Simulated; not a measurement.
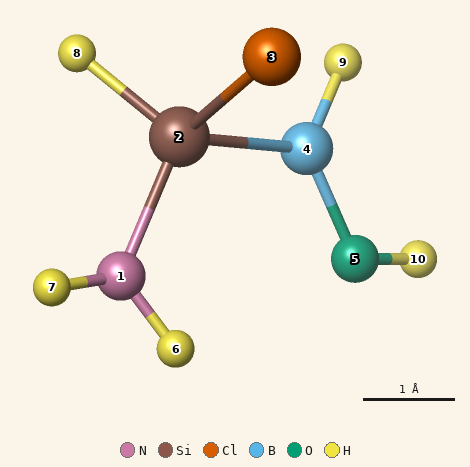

Figure 1. The structure as given in the input (ball-and-stick view, seen at an oblique angle; atoms are numbered from 1 in the order of the input).

Single-point calculation, with input and output: BSiNH$_{5}$ClO

BSiNH$_{5}$ClO, SMILES N[SiH](Cl)BO, computed with RKS wB97M-V/def2-TZVPP.

The geometry comes from this level: PBE0-D4/def2-TZVP. Figures and captions count atoms from 1; the log counts them from 0 in places.

## Input
```yaml
crystal:
  periodic: [false, false, false]
  atoms:
    - {symbol: N, position_ang: [-1.220295, -0.524664, -1.106916]}
    - {symbol: Si, position_ang: [-0.409969, -0.735331, 0.377377]}
    - {symbol: Cl, position_ang: [0.905172, -2.366027, 0.433870]}
    - {symbol: B, position_ang: [0.789866, 0.847514, 0.749294]}
    - {symbol: O, position_ang: [1.121728, 1.626729, -0.304094]}
    - {symbol: H, position_ang: [-0.738388, -0.085314, -1.875325]}
    - {symbol: H, position_ang: [-1.915197, -1.178310, -1.429630]}
    - {symbol: H, position_ang: [-1.425928, -1.061526, 1.407786]}
    - {symbol: H, position_ang: [1.244489, 1.087435, 1.837579]}
    - {symbol: H, position_ang: [1.731623, 2.338293, -0.087240]}
basis:
  gaussian: {orbitals: def2-TZVPP}
hamiltonian: {xc: {name: wB97M-V}}
output: {forces: true, orbitals: {seedname: orbitals}}
```

Hardware: 4 threads of Arm Neoverse V1, 23 GiB of memory available, shared host.

Run as:
```bash
dft run in.yaml --threads 4 --pin off --events-out ev --progress --plain --max-ram 10444MiB
```

## Output
```
Functional definition: wB97M-V
  name "wB97M-V"
  cite "Mardirossian & Head-Gordon, J. Chem. Phys. 144, 214110 (2016) doi:10.1063/1.4952647"
  cite "Becke, J. Chem. Phys. 107, 8554 (1997) doi:10.1063/1.475007"
  cite "Vydrov & Van Voorhis, J. Chem. Phys. 133, 244103 (2010) doi:10.1063/1.3521275"
  # Of w^i u^j: cxij and so on, Table III.
  parameter omega = 0.3/bohr
  parameter cx = 0.15
  parameter cx01 = 1.007
  parameter cx10 = 0.259
  parameter css00 = 0.443
  parameter css04 = -1.437
  parameter css10 = -4.535
  parameter css20 = -3.390
  parameter css43 = 4.278
  parameter cos00 = 1.000
  parameter cos10 = 1.358
  parameter cos20 = 2.924
  parameter cos21 = -8.812
  parameter cos60 = -1.390
  parameter cos61 = 9.142
  parameter b = 6.0
  parameter c = 0.01
  gx(w, u) = 1 - cx + cx01*u + cx10*w
  gss(w, u) = css00 + css04*u^4 + css10*w + css20*w^2 + css43*w^4*u^3
  gos(w, u) = cos00 + cos10*w + (cos20 + cos21*u)*w^2 + (cos60 + cos61*u)*w^6
  exchange = spin_sum(e_x_unif_sr(omega)*gx(b97_w, b97_u_x)) + cx*exact_x_sr(omega) + exact_x_lr(omega)
  correlation = spin_sum(e_c_pw_mod_same_spin*gss(b97_w, b97_u_same))
      + integral(e_c_pw_mod_opposite_spin*gos(b97_w_opposite, b97_u_opposite)) + vv10(b, c)
1371 factors; their error is unknown
301 factors; integrals over basis functions are off by at most 2.2e-5 eV
mean field evaluation 1: about -24691.0845 eV, gradient 6.3e1 eV
mean field evaluation 2: about -24690.1004 eV, gradient 6.8e1 eV
mean field evaluation 4: about -24698.0548 eV, gradient 2.6e0 eV
mean field evaluation 8: about -24698.0718 eV, gradient 2.9e-2 eV
mean field evaluation 16: about -24698.0913 eV, gradient 6.5e-5 eV
mean field -24698.09127137 eV, -907.6381132552 hartree, gradient 6.5e-5 eV, S^2 0.000000; 0 other end points of the search recorded, 0 dependent functions left out
the calculation of the forces begins
reference -24698.09132363 eV, -907.6381151757 hartree; 28, 28 occupied and 219, 219 virtual orbitals, 1371 factors
Total energy: -24698.09132363 eV, -907.6381151757 hartree
Atom 0 at    -1.220295    -0.524664    -1.106916 Å, force    -0.003305    -0.009589    -0.059221 eV/Å
Atom 1 at    -0.409969    -0.735331     0.377377 Å, force    -0.053074     0.065112     0.199721 eV/Å
Atom 2 at     0.905172    -2.366027     0.433870 Å, force     0.014311    -0.030209    -0.008635 eV/Å
Atom 3 at     0.789866     0.847514     0.749294 Å, force    -0.054984    -0.140018     0.232896 eV/Å
Atom 4 at     1.121728     1.626729    -0.304094 Å, force     0.072122     0.128473    -0.094832 eV/Å
Atom 5 at    -0.738388    -0.085314    -1.875325 Å, force    -0.025145    -0.010065     0.008314 eV/Å
Atom 6 at    -1.915197    -1.178310    -1.429630 Å, force     0.019357     0.024192    -0.006929 eV/Å
Atom 7 at    -1.425928    -1.061526     1.407786 Å, force     0.113880     0.037467    -0.117160 eV/Å
Atom 8 at     1.244489     1.087435     1.837579 Å, force    -0.041545    -0.016241    -0.136260 eV/Å
Atom 9 at     1.731623     2.338293    -0.087240 Å, force    -0.041617    -0.049122    -0.017893 eV/Å
Dipole moment:    -0.005046     0.529919    -0.189613 e Å
```

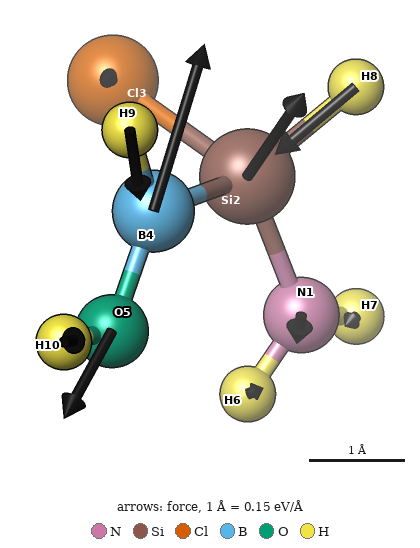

Figure 2. Forces on the atoms as black arrows (ball-and-stick view, seen at a tilt; atoms are numbered from 1 in the order of the input). The largest act on B4 (0.28 eV/Å); Si2 (0.22 eV/Å); O5 (0.18 eV/Å); H8 (0.17 eV/Å), among others. The geometry is not a stationary point of this energy.

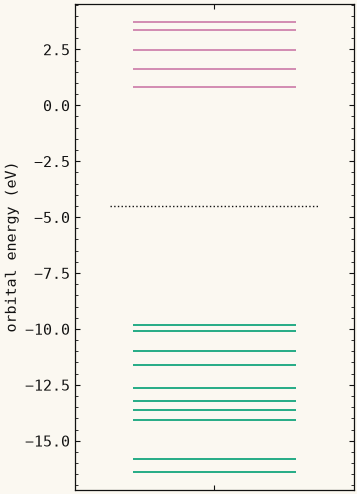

Figure 3. Orbital energies near the frontier; the dotted line parts filled from empty levels, and levels within 0.02 eV of each other stand side by side. Highest filled −9.83 eV, lowest empty 0.80 eV, 10.63 eV apart.

## Summary

| quantity | value |
| --- | --- |
| outcome | converged |
| total energy | −24698.0913 eV |
| SCF solution under orbital rotations | stable |
| HOMO | −9.83 eV |
| LUMO | 0.80 eV |
| largest force (length of the vector) | 0.277 eV/Å |
| dipole moment | 2.70 D |
| wall time | 12 s (CPU time 45 s) |
| peak memory | 0.89 GiB |
